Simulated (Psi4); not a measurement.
**CSeO (carbonyl selenide): SVWN5/def2-TZVP**

What is the vertical ionisation energy of CSeO (carbonyl selenide) at SVWN5/def2-TZVP? 

The calculation is run with Psi4 1.11.

2 further runs of the same task are left out: 1 that didn't finish, 1 set aside as unsound or not needed.

**Experimental background.**

From NIST CCCBDB, for the gas: dipole moment 0.75 D.

The runs below are set against these values where they give the same quantity.

## 1. The molecule

CSeO: 3 atoms, total charge 0, spin state singlet. As SMILES, `O=C=[Se]`. Geometry: relaxed at PBE0-D4/def2-TZVP.

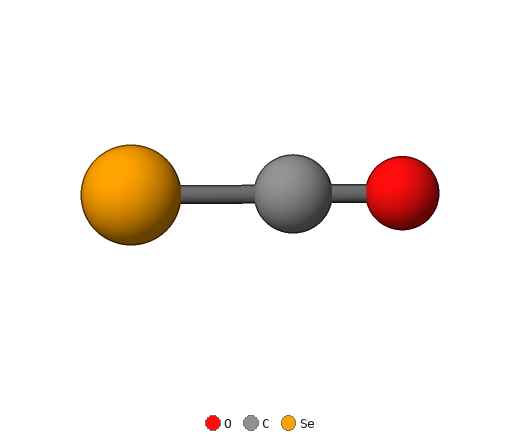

The structure, seen from a chosen angle (oxygen red, carbon grey, selenium orange).

## 2. A single-point energy at SVWN5/def2-TZVP

File cose.xyz:

```xyz
3
COSe
O     -0.819960     0.994920    -0.346520
C     -0.114120     0.138480    -0.048230
Se     0.934090    -1.133390     0.394750
```

File job.py:

```python
import psi4

psi4.set_memory(2200000000)
psi4.set_num_threads(1)
psi4.core.set_output_file('psi4.out', False)

with open('cose.xyz') as f:
    atoms = ''.join(f.readlines()[2:])
geom = psi4.geometry('0 1\n' + atoms + 'symmetry c1\nno_reorient\nno_com')

psi4.set_options({
    'basis': 'def2-TZVP',
    'puream': True,
    'e_convergence': 1e-09,
    'd_convergence': 1e-08,
    'scf_type': 'pk',
    'dft_radial_points': 99,
    'dft_spherical_points': 590,
})

result, w = psi4.energy("scf", dft_functional={"name": "SVWN5", "x_functionals": {"LDA_X": {}}, "c_functionals": {"LDA_C_VWN": {}}}, molecule=geom, return_wfn=True)
psi4.oeprop(w, "MULLIKEN_CHARGES", "QUADRUPOLE", "MAYER_INDICES", title="SCF")
print('E =', round(result, 9))
for k, v in sorted(psi4.core.scalar_variables().items()):
    print(f'{k:45s} {v:18.10f}')
```

The run is started by

```console
$ python job.py
```

psi4.out (excerpt; [...] marks lines left out):

```text
[...]
  Running in c1 symmetry.
[...]
  Nuclear repulsion =  135.757233553286937
[...]
  Multiplicity = 1
[...]
  Nalpha       = 24
  Nbeta        = 24
[...]
    Number of basis functions: 110
[...]
   @RKS iter   1: -2509.85720743043794   -1.68248e+00   2.02670e-02 ADIIS/DIIS
[...]
   @RKS iter  12: -2510.67053020843878   -6.36646e-12   3.81791e-09 DIIS
[...]
    Orbital Energies [Eh]
    ---------------------
    Doubly Occupied:
       1A   -451.346367     2A    -57.361044     3A    -51.570683
       4A    -51.567831     5A    -51.567831     6A    -18.697068
       7A     -9.935969     8A     -7.541648     9A     -5.554728
      10A     -5.545356    11A     -5.545356    12A     -2.014485
      13A     -2.010395    14A     -2.010395    15A     -2.003139
      16A     -2.003139    17A     -1.055491    18A     -0.720760
      19A     -0.498999    20A     -0.439119    21A     -0.439119
      22A     -0.423748    23A     -0.261886    24A     -0.261886
[...]
  @RKS Final Energy: -2510.67053020843878
   => Energetics <=
    Nuclear Repulsion Energy =            135.7572335532869374
    One-Electron Energy =               -3766.6696455812016211
    Two-Electron Energy =                1216.9899554017888477
    DFT Exchange-Correlation Energy =     -96.7480735823128413
    Empirical Dispersion Energy =           0.0000000000000000
    VV10 Nonlocal Energy =                  0.0000000000000000
    Total Energy =                      -2510.6705302084387768
[...]
 Multipole Moments:
 ------------------------------------------------------------------------------------
     Multipole            Electronic (a.u.)      Nuclear  (a.u.)        Total (a.u.)
 ------------------------------------------------------------------------------------
 L = 1.  Multiply by 2.5417464519 to convert [e a0] to [Debye]
 Dipole X            :        -46.1305423           46.3259935            0.1954512
 Dipole Y            :         55.9727873          -56.2099414           -0.2371541
 Dipole Z            :        -19.4948885           19.5774871            0.0825985
 Magnitude           :                                                    0.3182228
 L = 2.  Multiply by 1.3450342976 to convert [e a0^2] to [Debye ang]
 Quadrupole XX       :       -146.6027625          125.4252095          -21.1775530
 Quadrupole XY       :        151.8802825         -152.1865624           -0.3062798
[...]
  Mulliken Charges: (a.u.)
   Center  Symbol    Alpha    Beta     Spin     Total
       1     O     4.01341  4.01341  0.00000 -0.02681
       2     C     2.95571  2.95571  0.00000  0.08858
       3    SE    17.03089 17.03089  0.00000 -0.06177
   Total alpha = 24.00000, Total beta = 24.00000, Total charge =  0.00000
  Mayer Bond Indices:
[...]
```

The script printed:

```text
E = -2510.670530208
CURRENT ENERGY                                  -2510.6705302084
CURRENT REFERENCE ENERGY                        -2510.6705302084
DD SOLVATION ENERGY                                 0.0000000000
DFT FUNCTIONAL TOTAL ENERGY                     -2510.6705302084
DFT TOTAL ENERGY                                -2510.6705302084
DFT VV10 ENERGY                                     0.0000000000
DFT XC ENERGY                                     -96.7480735823
GRID ELECTRONS ALPHA                               24.0000000038
GRID ELECTRONS BETA                                24.0000000038
GRID ELECTRONS TOTAL                               48.0000000076
NUCLEAR REPULSION ENERGY                          135.7572335533
ONE-ELECTRON ENERGY                             -3766.6696455812
PCM POLARIZATION ENERGY                             0.0000000000
PE ENERGY                                           0.0000000000
SCF ITERATION ENERGY                            -2510.6705302084
SCF ITERATIONS                                     12.0000000000
SCF TOTAL ENERGY                                -2510.6705302084
TWO-ELECTRON ENERGY                              1216.9899554018
XC GRID RADIAL POINTS                              99.0000000000
XC GRID SPHERICAL POINTS                          590.0000000000
XC GRID TOTAL POINTS                           165649.0000000000
```

Wall time 15 s (1 thread of AMD EPYC 7R43 (Zen 3), shared host); peak memory 0.62 GiB.

## 3. The doublet cation

File calc.dat:

```
memory 2200 mb

molecule {
  1 2
  O     -0.819960     0.994920    -0.346520
  C     -0.114120     0.138480    -0.048230
  Se     0.934090    -1.133390     0.394750
  symmetry c1
  no_reorient
  no_com
}

set basis def2-TZVP
set reference uks
set puream true
set e_convergence 1e-09
set d_convergence 1e-06
set scf_type pk
set dft_radial_points 99
set dft_spherical_points 590
set maxiter 150
set level_shift 0.3
set level_shift_cutoff 1e-09

energy("scf", dft_functional={"name": "SVWN5", "x_functionals": {"LDA_X": {}}, "c_functionals": {"LDA_C_VWN": {}}})
print_variables()
```

The run is started by

```console
$ psi4 -n 1 calc.dat calc.out
```

calc.out (excerpt; [...] marks lines left out):

```text
[...]
  Running in c1 symmetry.
[...]
  Nuclear repulsion =  135.757233553286937
[...]
  Multiplicity = 2
[...]
  Nalpha       = 24
  Nbeta        = 23
[...]
    Number of basis functions: 110
[...]
   @UKS iter   1: -2509.63109819512374   -1.45637e+00   1.91455e-02 ADIIS/DIIS/SHIFT
[...]
   @UKS iter  16: -2510.27336454039960   -9.87256e-10   1.63138e-07 DIIS/SHIFT
[...]
   @S^2 Observed:                7.520535416E-01
[...]
    Orbital Energies [Eh]
    ---------------------
    Alpha Occupied:
       1A   -451.675251     2A    -57.687421     3A    -51.898242
       4A    -51.896345     5A    -51.892604     6A    -18.989293
       7A    -10.214216     8A     -7.867890     9A     -5.880994
      10A     -5.877817    11A     -5.865627    12A     -2.342542
      13A     -2.341548    14A     -2.332019    15A     -2.329651
      16A     -2.327762    17A     -1.329899    18A     -1.031249
      19A     -0.768242    20A     -0.715618    21A     -0.709094
      22A     -0.703369    23A     -0.571551    24A     -0.542791
    Alpha Virtual:
      25A     -0.061600    26A     -0.046721    27A      0.008745
[...]
  @UKS Final Energy: -2510.27336454039960
   => Energetics <=
    Nuclear Repulsion Energy =            135.7572335532869374
    One-Electron Energy =               -3751.9551762023402262
    Two-Electron Energy =                1202.3497324329650837
    DFT Exchange-Correlation Energy =     -96.4251543243111371
    Empirical Dispersion Energy =           0.0000000000000000
    VV10 Nonlocal Energy =                  0.0000000000000000
    Total Energy =                      -2510.2733645403995979
[...]
 Multipole Moments:
 ------------------------------------------------------------------------------------
     Multipole            Electronic (a.u.)      Nuclear  (a.u.)        Total (a.u.)
 ------------------------------------------------------------------------------------
 L = 1.  Multiply by 2.5417464519 to convert [e a0] to [Debye]
 Dipole X            :        -45.2619152           46.3259935            1.0640782
 Dipole Y            :         54.9188352          -56.2099414           -1.2911062
 Dipole Z            :        -19.1278052           19.5774871            0.4496818
 Magnitude           :                                                    1.7324640
[...]
```

Run time: 24 s. Hardware: 1 thread of AMD EPYC 7R43 (Zen 3), shared host; peak memory 0.61 GiB.

## 4. What came out

At SVWN5/def2-TZVP:

| quantity | value |
| --- | --- |
| singlet CSeO: total energy | -2510.67053 Eh |
| singlet CSeO: dipole moment | 0.81 D |
| singlet CSeO: HOMO energy | -7.13 eV |
| singlet CSeO: LUMO energy | -2.17 eV |
| singlet CSeO: HOMO–LUMO gap | 4.96 eV |
| doublet cation: total energy | -2510.27336 Eh |
| doublet cation: HOMO energy (highest over α and β) | -14.47 eV |
| doublet cation: ⟨S²⟩ | 0.752 |
| vertical ionisation energy (to the doublet cation) | 10.807 eV |

In words: The vertical ionisation energy comes to 10.81 eV (1043 kJ/mol). The negative HOMO energy of the first species, 7.13 eV, lies 3.68 eV below that difference. Mulliken charges (singlet CSeO) run from -0.06 on Se3 to +0.09 on C2. At SVWN5/def2-TZVP: Experiment gives 0.75 D for the dipole moment (NIST CCCBDB), so the computed value is 0.06 D (8 %) too high.
